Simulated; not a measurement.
# PtSe2S (slab): what the fields show

Input file:

```
crystal:
  lattice:
    - [3.7070357926, 0.0, 0.0]
    - [-1.8535178963, 3.2103871691, 0.0]
    - [0.0, 0.0, 19.6490807299]
  atoms:
    - { symbol: Se, position: [0.6666666667, 0.3333333333, 0.2035718645] }
    - { symbol: Pt, position: [0.0, 0.0, 0.2709816524] }
    - { symbol: Se, position: [0.3333333333, 0.6666666667, 0.3383914404] }
    - { symbol: S, position: [0.4444444444, 0.5555555556, 0.4814006752], spin: 2.0 }
basis:
  ecutwfc: 420
kpoints:
  mp_grid: { grid: [9, 9, 1] }
hamiltonian:
  xc: pbe
  pseudopotentials: { kind: paw, paw: { folder: soft_1 } }
  dispersion: d3bj
scf:
  occupations: { method: gaussian, width: 0.05 }
output:
  forces: true
  eigenvalues: true
  populations: true
  write_density: true
  write_potential: true
  elf: true
  volumetric_format: npy
magnetization:
  spin_polarized: true
efield:
  axis: 3
  dipole_correction: true
  ramp_width: 0.04
```

Command:

```sh
dft run input.yaml --threads 2 --pin off --max-ram 6144MiB --backend cpu --events-out ev --progress --plain --runs-dir out
```

A point of a scan over the structure, not its minimum; not relaxed (largest force 0.5 eV/Å); PAW files of the earlier set (soft_1); spin-polarised.

Method: DFT PBE+D3(BJ), scalar-relativistic, plane waves, PAW.

The density is the valence pseudo-density of a PAW calculation; it isn't the true density close to the nuclei.

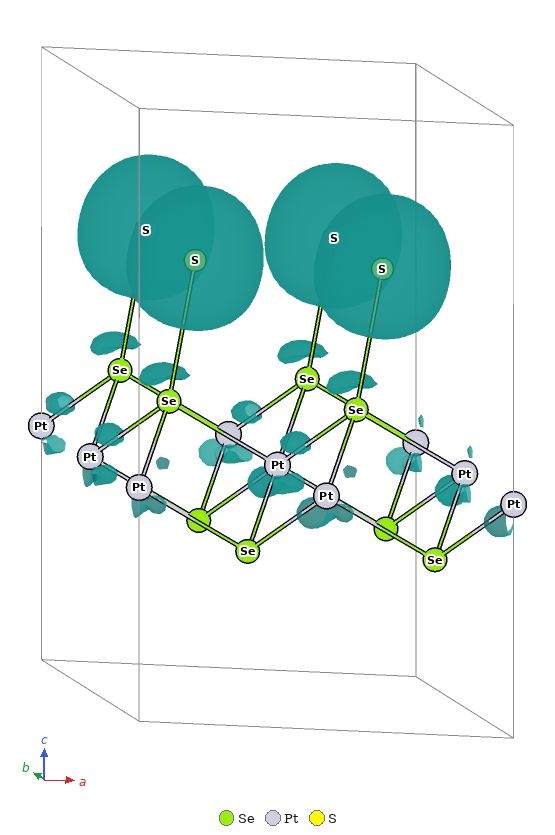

Figure 1. Isosurfaces of the magnetisation density (up minus down) at +0.04 (teal) and −0.04 e/Å³ (pink), seen slightly off an axis. Sticks mark near contacts.

**Describe the spin distribution.**

The spin density sits on S: +1.4 μB in one cell of 4 atoms, with smaller moments on other sites: Se (up to +0.07 μB) and Pt (up to +0.08 μB): a single local moment. The cell of the calculation (4 atoms) carries 2.0 μB of net spin moment.

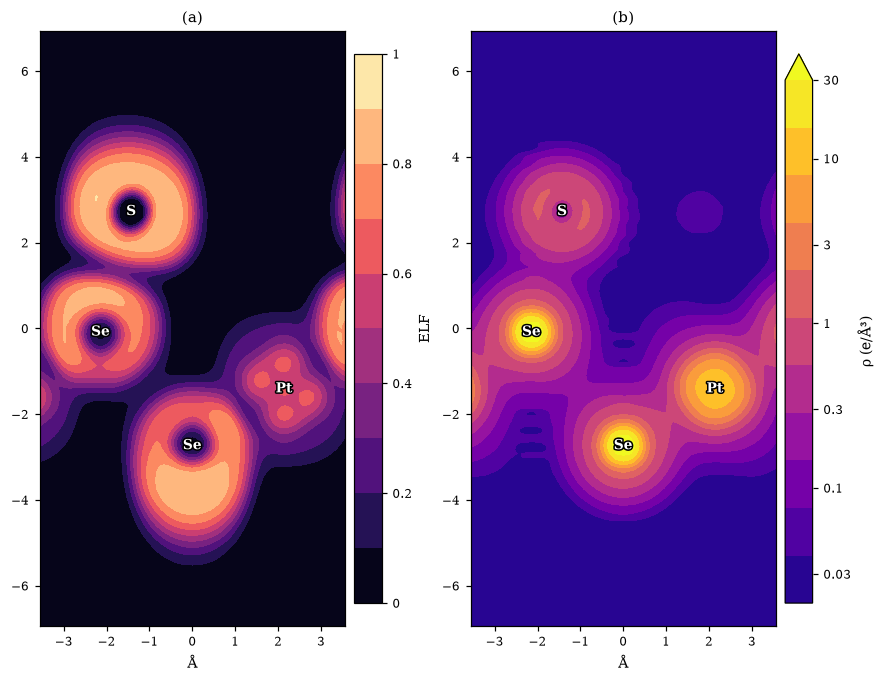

Figure 2. (a) ELF; (b) valence charge density (pseudo) on the (110) plane of the calculation cell, a cut from vacuum to vacuum.

**Interpret the plot.**

- The plane passes through Se, Pt and S nuclei.
- Pt–Se (2.52 Å): ρ is about 0.57 e/Å³ halfway; the ELF is about 0.50 at the midpoint.
- Se–S (2.90 Å): ρ is about 0.22 e/Å³ halfway; the ELF is about 0.30 at the midpoint.
- The density dies away to nearly zero in the vacuum.
- The ELF also peaks beside S, away from the bonds: non-bonding electrons, paired or unpaired.
- The features right at Pt lie inside the PAW spheres, where the map follows smoothed inner orbitals and isn't to be read closely.

**Does the calculation make it a metal, or give it a gap?**

It is metallic or semimetallic at this level of theory: no gap opens.

Run time: a run of the PBE+D3(BJ) single point behind this (4 atoms in its input) took 18 s of wall time on 2 threads of Intel Xeon 6975P-C (Granite Rapids), with a peak memory of 0.73 GiB. The host was shared with other jobs. The program was a development build.
